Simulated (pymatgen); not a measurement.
# Simulated neutron powder pattern of GdAgGe

GdAgGe is hexagonal, space group P6̄2m (No. 189). This is a computed pattern, not a measured one: kinematic neutron intensities for neutrons of 1.909 Å from 5° to 90°, with the atoms at rest, nuclear scattering alone. Lines under 0.5 % of the strongest are left out.

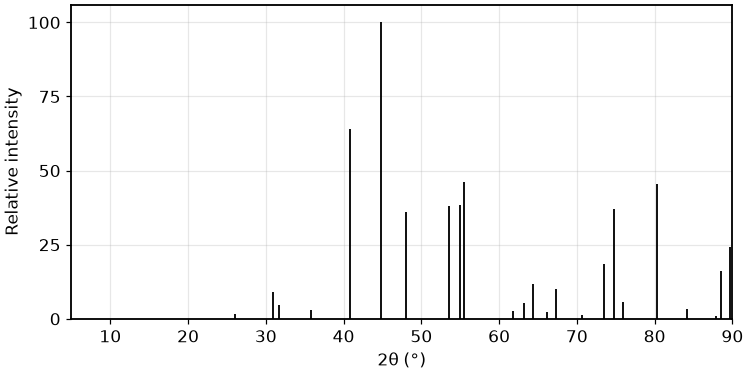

## Read from the plot

1. What d belongs to the highest line, at 2θ = 44.84°?
2. Where would the line at 55.45° stand with neutrons of 2.4 Å?
3. (300) stands at 54.96° and (002) at 53.60°. What are a and c of this hexagonal cell?

## Answers

1. d = λ / (2 sin θ) = 1.9090 / (2 × sin 22.420°) = 2.503 Å; the planes are (201).
2. The spacing stays at 2.052 Å, so sin θ = 2.4 / (2 × 2.052) = 0.5848 and 2θ = 71.6°.
3. (300) gives a = d√(4(h² + hk + k²)/3) = 2.068 × 3.464 = 7.16 Å; (002) gives c = 2d = 2 × 2.117 = 4.23 Å.

Cost of the run (pymatgen, neutron powder pattern, GdAgGe): 1.5 s of wall time on 1 thread of Arm Neoverse V1, shared host.
